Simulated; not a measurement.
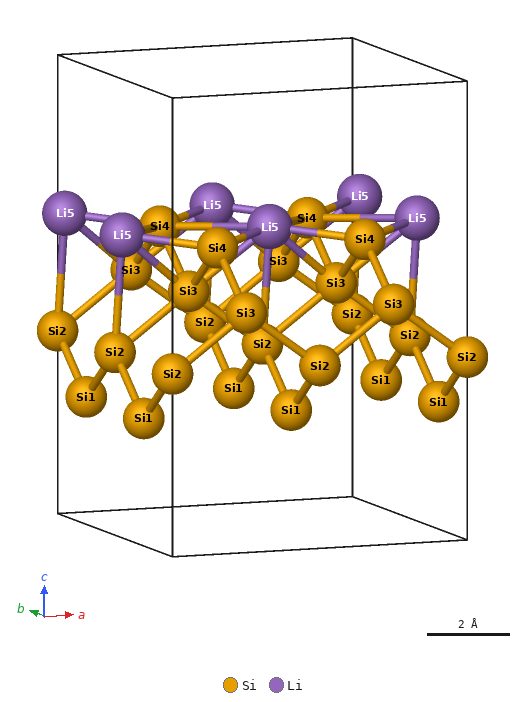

*The starting structure (ball-and-stick view of the 2 × 2 repeat of the cell, with the vacuum cut short, seen slightly off an axis; atoms are numbered from 1 in the order of the input). An atom can appear more than once, as a periodic image.*

Near neighbours in the periodic cell (some may lie outside the picture): Si has 2 Si at 2.37 Å; Si has 1 Li at 3.01 Å and 4 Si at 2.37 to 2.39 Å; Si has 2 Li at 2.53 Å and 4 Si at 2.35 to 2.39 Å; Si has 4 Li at 2.43 to 3.10 Å and 2 Si at 2.35 Å; Li has 7 Si at 2.43 to 3.10 Å.

LiSi₄: geometry relaxation (part 1 of 3)

LiSi₄ (slab, 5 atoms in the cell), computed with DFT PBE, scalar-relativistic, plane waves, PAW, PAW set soft_1, spin-polarised.

The structure derives from an entry of the Crystallography Open Database. The input holds or restrains some coordinates. Forces given for the steps count only the free coordinates. Figures and captions count atoms from 1; the log counts them from 0 in places.

**The input**
```yaml
crystal:
  lattice:
    - [3.8675355669, 0.0, 0.0]
    - [0.0, 3.8675355669, 0.0]
    - [0.0, 0.0, 19.6115149709]
  atoms:
    - { symbol: Si, position: [0.0, 0.5, 0.2039618054] }
    - { symbol: Si, position: [0.0, 0.0, 0.2736851448] }
    - { symbol: Si, position: [0.5, 0.0, 0.3452315369] }
    - { symbol: Si, position: [0.5, 0.5, 0.4136098095] }
    - { symbol: Li, position: [1.0, 0.875, 0.4249418686], spin: 1.0 }
basis:
  ecutwfc: 420
kpoints:
  mp_grid: { grid: [7, 7, 1] }
hamiltonian:
  xc: pbe
  pseudopotentials: { kind: paw, paw: { folder: soft_1 } }
scf:
  occupations: { method: gaussian, width: 0.05 }
output:
  forces: true
  eigenvalues: true
  populations: true
  write_density: true
  write_potential: true
  elf: true
  volumetric_format: npy
magnetization:
  spin_polarized: true
relax:
  adjacent_minimum: "off"
  f_tol: 0.025
  max_steps: 16
  constraints: [{ sites: [0, 1, 2, 3] }, { sites: [4], fix: xy }]
efield:
  axis: 3
  dipole_correction: true
  ramp_width: 0.04
```

Command:
```bash
dft run input.yaml --threads 1 --pin off --max-ram 3072MiB --backend cpu --events-out ev --progress --plain --runs-dir out
```

**Output**
```
Engine: dft, x86_64-unknown-linux-gnu
Pseudopotentials: kind: paw
Pseudopotential: Si, paw, valence charge 4, recommended cutoff 420 eV (normal), [file]
Pseudopotential: Li, paw, valence charge 3, recommended cutoff 420 eV (normal), [file]
Functional definition: PBE
  parameter kappa = 0.804
  parameter beta = 0.06672455060314922
  exchange = pbe_x(kappa = kappa, mu = beta*pi^2/3)
  correlation = pbe_c(beta = beta)
Crystal: 5 atoms, lattice volume = 293.346 Å³
Basis set: ecut = 420 eV, 5801 PW (Γ), exchange–correlation on 54×54×270 points (8 copies of the dense FFT grid, shifted against one another)
Bands: 15, of which v1, the nominal top of the filled ones, is band 10 counted from 1 (9 counted from 0)
Symmetry: 2 space group operations
k-points: 16 of 49 (time reversal used)
Non-local potential: Si, projectors of the file, l = 0: 2, l = 1: 2, l = 2: 1
Non-local potential: Li, projectors of the file, l = 0: 3, l = 1: 2, l = 2: 1
PAW form: soft (Blöchl's): semilocal exchange-correlation on the pseudo side does not see the compensation charge
PAW one-centre angular grid: Si, 110 points (default); XC on 64 Gauss nodes
PAW one-centre angular grid: Li, 110 points (default); XC on 96 Gauss nodes
Initial density: superposition of atomic densities (neutral atoms: chi_scale 0, normalization atom)
Starting moments: Σ|m| = 1 μB on 1 of 5 sites
Initial wavefunctions: pseudopotential atomic-orbital guess
Functional: x = pbe(κ = 0.804, μ = 0.2195149727645171), c = pbe(β = 0.06672455060314922)
SCF iter   1: F=—  HF=-2745.256748 eV  |F-HF|=—  |Δ(HF+E_count)|=         —  Δρ=2.85e-2 (↑2.85e-2 ↓2.83e-2)  dr2=5.92e0  dr2_m=1.85e0  M=0.134 μB ∫|m|=0.141 μB  β_m=0.30  ethr=3.10e-3  p=-0.000 e·Å  D=-1.21e-7 V/Å  ΔV_dip=0.00 eV  dr2_dipole=8.90e-1  V_vac-E_F(+/−)=6.50/6.50 eV  ⟨swp⟩=11.8  Hψ=4620  notcnv=0
efield: sawtooth ramp at fractional position 0.7945 (placed from the atoms, in the widest stretch of the axis that holds none; the zero of the levels goes with the place), width 0.0400; the density the first Hamiltonian is built on has a dipole p = -0.000 e·Å; the dipole correction subtracts the counter field D = -1.21e-7 V/Å, which shifts the + side's vacuum level by +0.00 eV against the − side's; the planar-averaged density in the ramp window peaks in size at 3.2e-7 e/Å³
preconditioner: auto → LDOS  [metal: Δε(μ)=0.014 eV  Ē_g=7.257 eV  σ=0.050 eV  W_gap=0.15  n_scr=22 (ndim 8)  ℏωp=8.9 eV  f_vac=0.531  D(μ)=3.66/eV (n_scr^D=8)]
spin=Collinear: LDOS preconditioning applied to the charge; magnetization (m = ρ↑ − ρ↓) channel mixes plain (no charge-response kernel on spin).
SCF iter   2: F=—  HF=-2745.288899 eV  |F-HF|=—  |Δ(HF+E_count)|=   3.22e-2  Δρ=2.01e-2 (↑2.01e-2 ↓2.01e-2)  dr2=3.64e0  dr2_m=9.23e-1  M=0.097 μB ∫|m|=0.108 μB  β_m=0.30  ethr=3.10e-3  p=0.035 e·Å  D=2.18e-2 V/Å  ΔV_dip=-0.43 eV  dr2_dipole=6.18e-1  V_vac-E_F(+/−)=5.85/6.27 eV  ⟨swp⟩=1.6  Hψ=775  notcnv=0  defer=7  κ⁻¹=1.0e0(r=1)
SCF iter   3: F=—  HF=-2745.102303 eV  |F-HF|=—  |Δ(HF+E_count)|=   1.87e-1  Δρ=1.38e-2 (↑1.34e-2 ↓1.38e-2)  dr2=4.03e-1  dr2_m=4.61e-1  M=0.035 μB ∫|m|=0.055 μB  β_m=0.30  ethr=3.10e-3  p=0.137 e·Å  D=8.45e-2 V/Å  ΔV_dip=-1.66 eV  dr2_dipole=1.25e-1  V_vac-E_F(+/−)=3.94/5.59 eV  ⟨swp⟩=3.6  Hψ=1145  notcnv=0  defer=9  κ⁻¹=2.0e-3(r=2)
SCF iter   4: F=—  HF=-2745.181128 eV  |F-HF|=—  |Δ(HF+E_count)|=   7.88e-2  Δρ=9.77e-3 (↑9.51e-3 ↓9.77e-3)  dr2=1.86e-1  dr2_m=2.30e-1  M=0.022 μB ∫|m|=0.042 μB  β_m=0.30  ethr=2.12e-3  p=0.132 e·Å  D=8.13e-2 V/Å  ΔV_dip=-1.59 eV  dr2_dipole=6.40e-2  V_vac-E_F(+/−)=3.87/5.46 eV  ⟨swp⟩=1.1  Hψ=694  notcnv=0  defer=35  κ⁻¹=1.6e-3(r=3)
SCF iter   5: F=—  HF=-2745.217931 eV  |F-HF|=—  |Δ(HF+E_count)|=   3.68e-2  Δρ=6.67e-3 (↑6.57e-3 ↓6.67e-3)  dr2=4.59e-2  dr2_m=1.15e-1  M=0.015 μB ∫|m|=0.032 μB  β_m=0.30  ethr=9.81e-4  p=0.110 e·Å  D=6.77e-2 V/Å  ΔV_dip=-1.33 eV  dr2_dipole=1.90e-2  V_vac-E_F(+/−)=4.02/5.35 eV  ⟨swp⟩=2.3  Hψ=622  notcnv=0  defer=37  κ⁻¹=2.5e-4(r=4)
SCF iter   6: F=—  HF=-2745.242192 eV  |F-HF|=—  |Δ(HF+E_count)|=   2.43e-2  Δρ=4.66e-3 (↑4.62e-3 ↓4.66e-3)  dr2=1.73e-2  dr2_m=5.73e-2  M=0.012 μB ∫|m|=0.025 μB  β_m=0.30  ethr=2.42e-4  p=0.097 e·Å  D=5.96e-2 V/Å  ΔV_dip=-1.17 eV  dr2_dipole=7.10e-3  V_vac-E_F(+/−)=4.14/5.31 eV  ⟨swp⟩=1.9  Hψ=493  notcnv=0  defer=38  κ⁻¹=4.2e-5(r=5)
SCF iter   7: F=—  HF=-2745.254168 eV  |F-HF|=—  |Δ(HF+E_count)|=   1.20e-2  Δρ=3.27e-3 (↑3.26e-3 ↓3.27e-3)  dr2=1.45e-3  dr2_m=2.86e-2  M=0.009 μB ∫|m|=0.019 μB  β_m=0.32  ethr=9.08e-5  p=0.083 e·Å  D=5.10e-2 V/Å  ΔV_dip=-1.00 eV  dr2_dipole=2.59e-4  V_vac-E_F(+/−)=4.27/5.27 eV  ⟨swp⟩=1.7  Hψ=525  notcnv=0  defer=38
Mixer restart at iter 7: flushing history
spin-set hold released at iteration 7 (site moments contracting): the magnetisation degrees of freedom join the quasi-Newton model from the next iteration; the mixer history was flushed
SCF iter   8: F=—  HF=-2745.261065 eV  |F-HF|=—  |Δ(HF+E_count)|=   6.90e-3  Δρ=2.25e-3 (↑2.24e-3 ↓2.25e-3)  dr2=7.47e-4  dr2_m=1.35e-2  M=0.006 μB ∫|m|=0.015 μB  β_m=0.65  ethr=7.61e-6  p=0.081 e·Å  D=5.01e-2 V/Å  ΔV_dip=-0.98 eV  dr2_dipole=1.64e-4  V_vac-E_F(+/−)=4.29/5.27 eV  ⟨swp⟩=2.3  Hψ=696  notcnv=0  defer=38
density mixer auto → msr1: a metal under ldos (density of states about μ 0.86 of a free-electron gas's, 22 screened modes)
SCF iter   9: F=—  HF=-2745.268184 eV  |F-HF|=—  |Δ(HF+E_count)|=   7.12e-3  Δρ=6.94e-5 (↑6.94e-5 ↓6.44e-5)  dr2=2.33e-5  dr2_m=1.02e-5  M=0.001 μB ∫|m|=0.003 μB  β_m=0.75  ethr=3.93e-6  p=0.077 e·Å  D=4.76e-2 V/Å  ΔV_dip=-0.93 eV  dr2_dipole=3.75e-7  V_vac-E_F(+/−)=4.35/5.28 eV  ⟨swp⟩=2.0  Hψ=747  notcnv=0  defer=38
SCF iter  10: F=—  HF=-2745.268211 eV  |F-HF|=—  |Δ(HF+E_count)|=   2.70e-5  Δρ=2.30e-5 (↑2.07e-5 ↓2.30e-5)  dr2=1.03e-5  dr2_m=8.68e-7  M=0.000 μB ∫|m|=0.001 μB  β_m=0.79  ethr=8.22e-8  p=0.077 e·Å  D=4.75e-2 V/Å  ΔV_dip=-0.93 eV  dr2_dipole=3.06e-6  V_vac-E_F(+/−)=4.35/5.28 eV  ⟨swp⟩=23.2  Hψ=5596  notcnv=0
SCF iter  11: F=—  HF=-2745.268213 eV  |F-HF|=—  |Δ(HF+E_count)|=   2.53e-6  Δρ=8.05e-6 (↑8.05e-6 ↓6.49e-6)  dr2=4.09e-7  dr2_m=1.07e-7  M=0.000 μB ∫|m|=0.001 μB  β_m=0.88  ethr=5.40e-8  p=0.077 e·Å  D=4.74e-2 V/Å  ΔV_dip=-0.93 eV  dr2_dipole=2.88e-8  V_vac-E_F(+/−)=4.35/5.28 eV  ⟨swp⟩=13.3  Hψ=4210  notcnv=0
SCF iter  12: F=—  HF=-2745.268214 eV  |F-HF|=—  |Δ(HF+E_count)|=   5.63e-7  Δρ=2.30e-6 (↑1.97e-6 ↓2.30e-6)  dr2=1.41e-7  dr2_m=5.89e-9  M=0.000 μB ∫|m|=0.000 μB  β_m=0.87  ethr=2.16e-9  p=0.077 e·Å  D=4.73e-2 V/Å  ΔV_dip=-0.93 eV  dr2_dipole=3.62e-8  V_vac-E_F(+/−)=4.35/5.28 eV  ⟨swp⟩=11.8  Hψ=3776  notcnv=0
SCF iter  13: F=-2745.268214 eV  HF=-2745.268214 eV  |F-HF|=2.38e-9  |Δ(HF+E_count)|=   4.75e-8  Δρ=5.39e-7 (↑5.39e-7 ↓5.20e-7)  dr2=7.12e-9  dr2_m=3.94e-10  M=0.000 μB ∫|m|=0.000 μB  ethr=7.41e-10  p=0.077 e·Å  D=4.73e-2 V/Å  ΔV_dip=-0.93 eV  dr2_dipole=1.74e-9  V_vac-E_F(+/−)=4.35/5.28 eV  ⟨swp⟩=10.2  Hψ=3213  notcnv=0
WARN: the starting moments were not kept: the SCF closed with an absolute magnetisation of 7.5e-5 μB, where they sum to 1 μB in size (1 site). That is at most 0.1 of that sum. Measured as dr2_m measures the in/out step, that magnetisation stands 2.6e-10 eV from none, at or under the dr2_threshold of 1.6e-5 eV: it is no larger than a step whose dr2_m would equal this threshold. The system may hold no moment; this SCF shows only that its start led to no more than that. To try another start: raise the starting moments (crystal.atoms[].spin, magnetization.per_species, magnetization.initial_magnetization, or on a non-collinear deck that types none of these the spinor_matrix: blocks that start its atoms; where the total moment is fixed, keep their sum and leave initial_magnetization as it is; typed ones take the place of any that the run laid by itself, positive ones on a crystal's lanthanoids without a Hubbard term where scf.initial_density.shell_occupations: [] is typed) or, if the notice of its spin-set hold's release reads "site moments contracting" or "site moments show no strong build", lengthen the hold (scf.mixing.spin_hold: { on: { confirm: 4 } }). Each may lead to a state that holds a moment. A second SCF, from the converged charge density, with the starting moments and any scf.initial_density.shell_occupations laid on it anew, would have followed, and was not run: the deck does not ask for one (magnetization.retry_lost_moments is false, the default). To let it run, set magnetization.retry_lost_moments: true and run the deck again, where that key's refused combinations let it; where memory then withholds it, that run's warning says so.
SCF 1 converged in 13 iterations: F = -2745.268214 eV  dr2 = 7.12e-9
  greatest PAW one-centre occupation: 1.000 electrons in one spin orbital (limit 2), on the Li atom at site 4 (counted from 0), in its partial waves of l = 0
relax step   1: F+E_penalty+E_count = -2745.26821398 eV  Δ(F+E_penalty+E_count) = +0.000e0 eV  max|allowed force component| = 6.841e-1 eV/Å  Δτ_max = 0.0000 Å  (13 SCF iters, dr2 threshold 1.56e-5 eV, accepted)
Initial density: handed on by an earlier stage of this run
Starting moments: Σ|m| = 1 μB on 1 of 5 sites; this step starts from the density that it was given
Initial wavefunctions: those handed on with the density
iter 1 solved again at ethr=1.33e-4 eV; its pass at ethr=3.10e-3 eV (dr2=2.53e-2 eV) is discarded
```

The PBE relaxation behind this (5 atoms in its input) took 2.9 min (wall time) on one thread of Intel Xeon at 2.7 GHz, with a peak memory of 0.53 GiB. The host was shared, so the time is rough. The program was a development build.
